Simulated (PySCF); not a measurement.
# C2H: levels of theory

The task, for C2H: compare levels of theory; the runs are relaxation, vibrations and intensities and energy.

Method: relaxation, b3lyp, def2-tzvpp, and further levels as typed in the inputs, in PySCF 2.14.0.

### Step 1. The structure to begin with

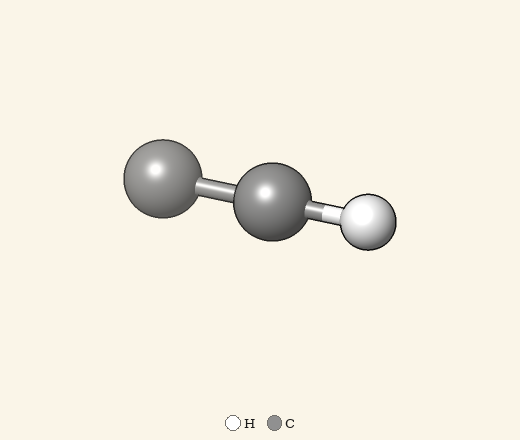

Start, viewed from a chosen angle; hydrogen white, carbon grey.

Structure file:

```xyz
3

H     0.0000    0.0000   -1.0900
C     0.0000    0.0000    0.0000
C     0.0000    0.0000    1.2500
```

### Step 2. Relaxation: C2H, charge +1

File run.py:

```python
from pyscf import gto, dft
from pyscf.geomopt.geometric_solver import optimize
mol = gto.M(atom="mol.xyz", basis="def2-tzvpp", charge=1, spin=2, verbose=4)
mf = dft.UKS(mol, xc="b3lyp").density_fit().run(conv_tol=1e-9)
for i in range(6):  # look for a lower solution of the same spin
    mo, _, ok, _ = mf.stability(return_status=True)
    if ok: break
    mf.kernel(mf.make_rdm1(mo, mf.mo_occ))
print(f"converged SCF energy = {mf.e_tot:.10f}, stable: {ok}")
mf = mf.newton()  # steadier than the usual iterations for open shells
m = optimize(mf, maxsteps=60)
print("optimised structure (A):")
for k in range(m.natm): print(m.atom_symbol(k), *(f"{x:.8f}" for x in m.atom_coords(unit="A")[k]))
```

On the command line:

```sh
> python run.py
```

What it wrote:

```text
[INPUT] num. atoms = 3
[INPUT] num. electrons = 12
[INPUT] charge = 1
[INPUT] spin (= nelec alpha-beta = 2S) = 2
[INPUT] symmetry False subgroup None
[INPUT] Mole.unit = angstrom
[INPUT] Symbol           X                Y                Z      unit          X                Y                Z       unit  Magmom
[INPUT]  1 H      0.000000000000   0.000000000000  -1.090000000000 AA    0.000000000000   0.000000000000  -2.059801475776 Bohr   0.0
[INPUT]  2 C      0.000000000000   0.000000000000   0.000000000000 AA    0.000000000000   0.000000000000   0.000000000000 Bohr   0.0
[INPUT]  3 C      0.000000000000   0.000000000000   1.250000000000 AA    0.000000000000   0.000000000000   2.362157655706 Bohr   0.0

nuclear repulsion = 19.5100703963393
number of shells = 28
number of NR pGTOs = 108
number of NR cGTOs = 76
basis = def2-tzvpp
ecp = {}

******** <class 'pyscf.df.df_jk.DFUKS'> ********
method = DFUKS
initial guess = minao
damping factor = 0
level_shift factor = 0
DIIS = <class 'pyscf.scf.diis.CDIIS'>
diis_start_cycle = 1
diis_space = 8
diis_damp = 0
SCF conv_tol = 1e-09
SCF conv_tol_grad = None
SCF max_cycles = 50
direct_scf = False
number electrons alpha = 7  beta = 5
XC library pyscf.dft.libxc version 7.0.0
    S. Lehtola, C. Steigemann, M. J.T. Oliveira, and M. A.L. Marques.,  SoftwareX 7, 1–5 (2018)
XC functionals = b3lyp
    P. J. Stephens, F. J. Devlin, C. F. Chabalowski, and M. J. Frisch.,  J. Phys. Chem. 98, 11623 (1994)
radial grids:
    Treutler-Ahlrichs [JCP 102, 346 (1995); DOI:10.1063/1.469408] (M4) radial grids

becke partition: Becke, JCP 88, 2547 (1988); DOI:10.1063/1.454033
pruning grids: <function nwchem_prune at 0x757f50985b20>
grids dens level: 3
symmetrized grids: False
atomic radii adjust function: <function treutler_atomic_radii_adjust at 0x757f50986840>
small_rho_cutoff = 0
Set gradient conv threshold to 3.16228e-05
tot grids = 38048
******** <class 'pyscf.df.df.DF'> ********
auxbasis = def2-tzvpp-jkfit
init E= -76.7183205289599
[... the frontier-level lines of each cycle are left out ...]


cycle= 1 E= -76.1403124078746  delta_E= 0.578  |g|= 0.242  |ddm|= 1.06



cycle= 2 E= -75.9992181804457  delta_E= 0.141  |g|= 0.611  |ddm|= 0.864
cycle= 3 E= -76.1730696989876  delta_E= -0.174  |g|= 0.151  |ddm|= 0.834
cycle= 4 E= -76.1861652355007  delta_E= -0.0131  |g|= 0.0413  |ddm|= 0.142
cycle= 5 E= -76.1875264687493  delta_E= -0.00136  |g|= 0.0123  |ddm|= 0.0598
cycle= 6 E= -76.1876817633161  delta_E= -0.000155  |g|= 0.00275  |ddm|= 0.0242
cycle= 7 E= -76.1876893989422  delta_E= -7.64e-06  |g|= 0.000291  |ddm|= 0.00781
cycle= 8 E= -76.1876894639247  delta_E= -6.5e-08  |g|= 3.48e-05  |ddm|= 0.000702
cycle= 9 E= -76.1876894652507  delta_E= -1.33e-09  |g|= 8.27e-06  |ddm|= 7.09e-05
cycle= 10 E= -76.1876894653342  delta_E= -8.36e-11  |g|= 1.34e-06  |ddm|= 1.44e-05
Extra cycle  E= -76.187689465336  delta_E= -1.73e-12  |g|= 1.05e-06  |ddm|= 2.7e-06
converged SCF energy = -76.187689465336  <S^2> = 2.0051972  2S+1 = 3.0034628
uhf_internal: lowest eigs of H = [-0.07880355 -0.07879913  0.32062064]
<class 'pyscf.df.df_jk.DFUKS'> wavefunction has an internal instability

******** <class 'pyscf.df.df_jk.DFUKS'> ********
method = DFUKS
initial guess = minao
damping factor = 0
level_shift factor = 0
DIIS = <class 'pyscf.scf.diis.CDIIS'>
diis_start_cycle = 1
diis_space = 8
diis_damp = 0
SCF conv_tol = 1e-09
SCF conv_tol_grad = None
SCF max_cycles = 50
direct_scf = False
number electrons alpha = 7  beta = 5
XC library pyscf.dft.libxc version 7.0.0
    S. Lehtola, C. Steigemann, M. J.T. Oliveira, and M. A.L. Marques.,  SoftwareX 7, 1–5 (2018)
XC functionals = b3lyp
    P. J. Stephens, F. J. Devlin, C. F. Chabalowski, and M. J. Frisch.,  J. Phys. Chem. 98, 11623 (1994)
radial grids:
    Treutler-Ahlrichs [JCP 102, 346 (1995); DOI:10.1063/1.469408] (M4) radial grids

becke partition: Becke, JCP 88, 2547 (1988); DOI:10.1063/1.454033
pruning grids: <function nwchem_prune at 0x757f50985b20>
grids dens level: 3
symmetrized grids: False
atomic radii adjust function: <function treutler_atomic_radii_adjust at 0x757f50986840>
small_rho_cutoff = 0
Set gradient conv threshold to 3.16228e-05
init E= -76.1768804741272
cycle= 1 E= -76.1350450515177  delta_E= 0.0418  |g|= 0.345  |ddm|= 0.449
cycle= 2 E= -75.877693172719  delta_E= 0.257  |g|= 0.755  |ddm|= 0.727
cycle= 3 E= -76.2079213276983  delta_E= -0.33  |g|= 0.0446  |ddm|= 0.479
cycle= 4 E= -76.2097554678021  delta_E= -0.00183  |g|= 0.0221  |ddm|= 0.0671
cycle= 5 E= -76.2112451753933  delta_E= -0.00149  |g|= 0.0207  |ddm|= 0.0623
cycle= 6 E= -76.2126877490279  delta_E= -0.00144  |g|= 0.016  |ddm|= 0.0624
cycle= 7 E= -76.2154751509523  delta_E= -0.00279  |g|= 0.0217  |ddm|= 0.202
cycle= 8 E= -76.2154426473596  delta_E= 3.25e-05  |g|= 0.00996  |ddm|= 0.0452
cycle= 9 E= -76.2158688963926  delta_E= -0.000426  |g|= 0.0137  |ddm|= 0.105
cycle= 10 E= -76.21598591317  delta_E= -0.000117  |g|= 0.00263  |ddm|= 0.0215
cycle= 11 E= -76.2159984538435  delta_E= -1.25e-05  |g|= 0.00131  |ddm|= 0.00787
cycle= 12 E= -76.2160042753467  delta_E= -5.82e-06  |g|= 0.000501  |ddm|= 0.00882
cycle= 13 E= -76.2160045170014  delta_E= -2.42e-07  |g|= 0.000237  |ddm|= 0.00154
cycle= 14 E= -76.216004546981  delta_E= -3e-08  |g|= 0.000118  |ddm|= 0.000364
cycle= 15 E= -76.2160045643697  delta_E= -1.74e-08  |g|= 1.48e-05  |ddm|= 0.000461
cycle= 16 E= -76.2160045650832  delta_E= -7.13e-10  |g|= 7.12e-06  |ddm|= 3.98e-05
Extra cycle  E= -76.2160045655685  delta_E= -4.85e-10  |g|= 7.09e-06  |ddm|= 2.62e-05
converged SCF energy = -76.2160045655685  <S^2> = 2.0151083  2S+1 = 3.0100553
uhf_internal: lowest eigs of H = [1.20898089e-05 5.42359173e-02 2.77367297e-01]
<class 'pyscf.df.df_jk.DFUKS'> wavefunction is stable in the internal stability analysis
converged SCF energy = -76.2160045656, stable: True
Create scanner for <class 'pyscf.df.grad.uks.Gradients'>
Create scanner for <class 'pyscf.soscf.newton_ah.SecondOrderDFUKS'>

Geometry optimization cycle 1
Cartesian coordinates (Angstrom)
 Atom        New coordinates             dX        dY        dZ
   H   0.000000   0.000000  -1.090000    0.000000  0.000000  0.000000
   C   0.000000   0.000000   0.000000    0.000000  0.000000  0.000000
   C   0.000000   0.000000   1.250000    0.000000  0.000000  0.000000

WARN: Mole.unit (angstrom) is changed to Bohr

New geometry
   1 H      0.000000000000   0.000000000000  -1.090000000000 AA    0.000000000000   0.000000000000  -2.059801475776 Bohr
   2 C      0.000000000000   0.000000000000   0.000000000000 AA    0.000000000000   0.000000000000   0.000000000000 Bohr
   3 C      0.000000000000   0.000000000000   1.250000000000 AA    0.000000000000   0.000000000000   2.362157655706 Bohr

******** <class 'pyscf.scf.hf.SecondOrderDFUKS_Scanner'> ********
method = SecondOrderDFUKS_Scanner
initial guess = minao
damping factor = 0
level_shift factor = 0
DIIS = <class 'pyscf.scf.diis.CDIIS'>
diis_start_cycle = 1
diis_space = 8
diis_damp = 0
SCF conv_tol = 1e-09
SCF conv_tol_grad = None
SCF max_cycles = 50
direct_scf = False
number electrons alpha = 7  beta = 5
XC library pyscf.dft.libxc version 7.0.0
    S. Lehtola, C. Steigemann, M. J.T. Oliveira, and M. A.L. Marques.,  SoftwareX 7, 1–5 (2018)
XC functionals = b3lyp
    P. J. Stephens, F. J. Devlin, C. F. Chabalowski, and M. J. Frisch.,  J. Phys. Chem. 98, 11623 (1994)
radial grids:
    Treutler-Ahlrichs [JCP 102, 346 (1995); DOI:10.1063/1.469408] (M4) radial grids

becke partition: Becke, JCP 88, 2547 (1988); DOI:10.1063/1.454033
pruning grids: <function nwchem_prune at 0x757f50985b20>
grids dens level: 3
symmetrized grids: False
atomic radii adjust function: <function treutler_atomic_radii_adjust at 0x757f50986840>
small_rho_cutoff = 0
******** <class 'pyscf.df.df_jk.DFUKS'> Newton solver flags ********
SCF tol = 1e-09
conv_tol_grad = None
max. SCF cycles = 50
direct_scf = False
max_cycle_inner = 12
max_stepsize = 0.05
ah_start_tol = 1e+09
ah_level_shift = 0
ah_conv_tol = 1e-12
ah_lindep = 1e-14
ah_start_cycle = 1
ah_max_cycle = 40
ah_grad_trust_region = 2.5
kf_interval = 4
kf_trust_region = 5
canonicalization = True
Set conv_tol_grad to 3.16228e-05
tot grids = 38048
******** <class 'pyscf.df.df.DF'> ********
auxbasis = def2-tzvpp-jkfit
Initial guess E= -76.2160045660511  |g|= 7.24295e-06
macro= 0  E= -76.2160045660912  delta_E= -4.01172e-11  |g|= 7.24295e-06  1 KF 2 JK
Canonicalize SCF orbitals
macro X = 1  E=-76.2160045660912  |g|= 7.24295e-06  total 2 KF 4 JK
converged SCF energy = -76.2160045660912  <S^2> = 2.0151082  2S+1 = 3.0100553

******** <class 'pyscf.grad.rhf.Gradients_Scanner'> for <class 'pyscf.scf.hf.SecondOrderDFUKS_Scanner'> ********
unit = Eh/Bohr
grid_response = False
--------------- SecondOrderDFUKS_Scanner gradients ---------------
         x                y                z
0 H    -0.0000001355    -0.0000001631    -0.0044393937
1 C     0.0000001568     0.0000001912     0.0032299535
2 C    -0.0000000160    -0.0000000246     0.0012112851
----------------------------------------------
cycle 1: E = -76.2160045661  dE = -76.216  norm(grad) = 0.0056221

Geometry optimization cycle 2
Cartesian coordinates (Angstrom)
 Atom        New coordinates             dX        dY        dZ
   H   0.000002   0.000002  -1.085264    0.000002  0.000002  0.004736
   C  -0.000000  -0.000000  -0.002013   -0.000000 -0.000000 -0.002013
   C  -0.000002  -0.000002   1.247218   -0.000002 -0.000002 -0.002782
New geometry
   1 H      0.000002027788   0.000002379018  -1.085263542228 AA    0.000003831964   0.000004495692  -2.050850867787 Bohr
   2 C     -0.000000388777  -0.000000451666  -0.002012675643 AA   -0.000000734681  -0.000000853526  -0.003803405744 Bohr
   3 C     -0.000001806405  -0.000002039650   1.247217642248 AA   -0.000003413612  -0.000003854380   2.356899761575 Bohr

******** <class 'pyscf.scf.hf.SecondOrderDFUKS_Scanner'> ********
method = SecondOrderDFUKS_Scanner
initial guess = minao
damping factor = 0
level_shift factor = 0
DIIS = <class 'pyscf.scf.diis.CDIIS'>
diis_start_cycle = 1
diis_space = 8
diis_damp = 0
SCF conv_tol = 1e-09
SCF conv_tol_grad = None
SCF max_cycles = 50
direct_scf = False
number electrons alpha = 7  beta = 5
XC library pyscf.dft.libxc version 7.0.0
    S. Lehtola, C. Steigemann, M. J.T. Oliveira, and M. A.L. Marques.,  SoftwareX 7, 1–5 (2018)
XC functionals = b3lyp
    P. J. Stephens, F. J. Devlin, C. F. Chabalowski, and M. J. Frisch.,  J. Phys. Chem. 98, 11623 (1994)
radial grids:
    Treutler-Ahlrichs [JCP 102, 346 (1995); DOI:10.1063/1.469408] (M4) radial grids

becke partition: Becke, JCP 88, 2547 (1988); DOI:10.1063/1.454033
pruning grids: <function nwchem_prune at 0x757f50985b20>
grids dens level: 3
symmetrized grids: False
atomic radii adjust function: <function treutler_atomic_radii_adjust at 0x757f50986840>
small_rho_cutoff = 0
******** <class 'pyscf.df.df_jk.DFUKS'> Newton solver flags ********
SCF tol = 1e-09
conv_tol_grad = None
max. SCF cycles = 50
direct_scf = False
max_cycle_inner = 12
max_stepsize = 0.05
ah_start_tol = 1e+09
ah_level_shift = 0
ah_conv_tol = 1e-12
ah_lindep = 1e-14
ah_start_cycle = 1
ah_max_cycle = 40
ah_grad_trust_region = 2.5
kf_interval = 4
kf_trust_region = 5
canonicalization = True
Set conv_tol_grad to 3.16228e-05
tot grids = 38048
******** <class 'pyscf.df.df.DF'> ********
auxbasis = def2-tzvpp-jkfit
Initial guess E= -76.2160276082039  |g|= 0.00309382
macro= 0  E= -76.2160334464663  delta_E= -5.83826e-06  |g|= 0.000120947  2 KF 10 JK
macro= 1  E= -76.2160176781186  delta_E= 1.57683e-05  |g|= 0.000242438  2 KF 8 JK
macro= 2  E= -76.2160336794159  delta_E= -1.60013e-05  |g|= 1.46773e-05  3 KF 11 JK
macro= 3  E= -76.2160336202703  delta_E= 5.91456e-08  |g|= 4.53582e-06  1 KF 7 JK
macro= 4  E= -76.2160336376301  delta_E= -1.73598e-08  |g|= 0.000188287  1 KF 4 JK
macro= 5  E= -76.2160336376299  delta_E= 2.84217e-13  |g|= 8.3714e-06  1 KF 2 JK
Canonicalize SCF orbitals
macro X = 6  E=-76.2160336376299  |g|= 8.3714e-06  total 11 KF 49 JK
converged SCF energy = -76.2160336376299  <S^2> = 2.0150492  2S+1 = 3.0100161

******** <class 'pyscf.grad.rhf.Gradients_Scanner'> for <class 'pyscf.scf.hf.SecondOrderDFUKS_Scanner'> ********
unit = Eh/Bohr
grid_response = False
--------------- SecondOrderDFUKS_Scanner gradients ---------------
         x                y                z
0 H     0.0000000550    -0.0000001380     0.0000954769
1 C    -0.0000000924     0.0000001597    -0.0001999853
2 C     0.0000000372    -0.0000000218     0.0001030257
----------------------------------------------
cycle 2: E = -76.2160336376  dE = -2.90715e-05  norm(grad) = 0.000244386

Geometry optimization cycle 3
Cartesian coordinates (Angstrom)
 Atom        New coordinates             dX        dY        dZ
   H   0.000002   0.000004  -1.085321   -0.000000  0.000002 -0.000057
   C  -0.000000  -0.000001  -0.001929    0.000000 -0.000000  0.000084
   C  -0.000002  -0.000004   1.247237    0.000000 -0.000002  0.000019
New geometry
   1 H      0.000001712910   0.000004350259  -1.085320556551 AA    0.000003236932   0.000008220799  -2.050958609242 Bohr
   2 C     -0.000000154737  -0.000000785556  -0.001928629519 AA   -0.000000292411  -0.000001484485  -0.003644581587 Bohr
   3 C     -0.000001720236  -0.000003671765   1.247236814211 AA   -0.000003250774  -0.000006938631   2.356935991335 Bohr

******** <class 'pyscf.scf.hf.SecondOrderDFUKS_Scanner'> ********
method = SecondOrderDFUKS_Scanner
initial guess = minao
damping factor = 0
level_shift factor = 0
DIIS = <class 'pyscf.scf.diis.CDIIS'>
diis_start_cycle = 1
diis_space = 8
diis_damp = 0
SCF conv_tol = 1e-09
SCF conv_tol_grad = None
SCF max_cycles = 50
direct_scf = False
number electrons alpha = 7  beta = 5
XC library pyscf.dft.libxc version 7.0.0
    S. Lehtola, C. Steigemann, M. J.T. Oliveira, and M. A.L. Marques.,  SoftwareX 7, 1–5 (2018)
XC functionals = b3lyp
    P. J. Stephens, F. J. Devlin, C. F. Chabalowski, and M. J. Frisch.,  J. Phys. Chem. 98, 11623 (1994)
radial grids:
    Treutler-Ahlrichs [JCP 102, 346 (1995); DOI:10.1063/1.469408] (M4) radial grids

becke partition: Becke, JCP 88, 2547 (1988); DOI:10.1063/1.454033
pruning grids: <function nwchem_prune at 0x757f50985b20>
grids dens level: 3
symmetrized grids: False
atomic radii adjust function: <function treutler_atomic_radii_adjust at 0x757f50986840>
small_rho_cutoff = 0
******** <class 'pyscf.df.df_jk.DFUKS'> Newton solver flags ********
SCF tol = 1e-09
conv_tol_grad = None
max. SCF cycles = 50
direct_scf = False
max_cycle_inner = 12
max_stepsize = 0.05
ah_start_tol = 1e+09
ah_level_shift = 0
ah_conv_tol = 1e-12
ah_lindep = 1e-14
ah_start_cycle = 1
ah_max_cycle = 40
ah_grad_trust_region = 2.5
kf_interval = 4
kf_trust_region = 5
canonicalization = True
Set conv_tol_grad to 3.16228e-05
tot grids = 38048
******** <class 'pyscf.df.df.DF'> ********
auxbasis = def2-tzvpp-jkfit
Initial guess E= -76.2160336550027  |g|= 4.45443e-05
macro= 0  E= -76.2160336562342  delta_E= -1.23147e-09  |g|= 4.45443e-05  1 KF 3 JK
macro= 1  E= -76.2160336562342  delta_E= 0  |g|= 1.03677e-05  1 KF 2 JK
Canonicalize SCF orbitals
macro X = 2  E=-76.2160336562342  |g|= 1.03677e-05  total 3 KF 8 JK
converged SCF energy = -76.2160336562342  <S^2> = 2.0150469  2S+1 = 3.0100145

******** <class 'pyscf.grad.rhf.Gradients_Scanner'> for <class 'pyscf.scf.hf.SecondOrderDFUKS_Scanner'> ********
unit = Eh/Bohr
grid_response = False
--------------- SecondOrderDFUKS_Scanner gradients ---------------
         x                y                z
0 H    -0.0000000538    -0.0000000193    -0.0000035406
1 C     0.0000000648     0.0000000229     0.0000131804
2 C    -0.0000000111    -0.0000000037    -0.0000111219
----------------------------------------------
cycle 3: E = -76.2160336562  dE = -1.86043e-08  norm(grad) = 1.76058e-05
optimised structure (A):
H 0.00000171 0.00000435 -1.08532056
C -0.00000015 -0.00000079 -0.00192863
C -0.00000172 -0.00000367 1.24723681
```

Run time: 24 s. Hardware: 2 threads of Intel Xeon Platinum 8488C (Sapphire Rapids), shared host.

(Part 1 of 4 ends here.)
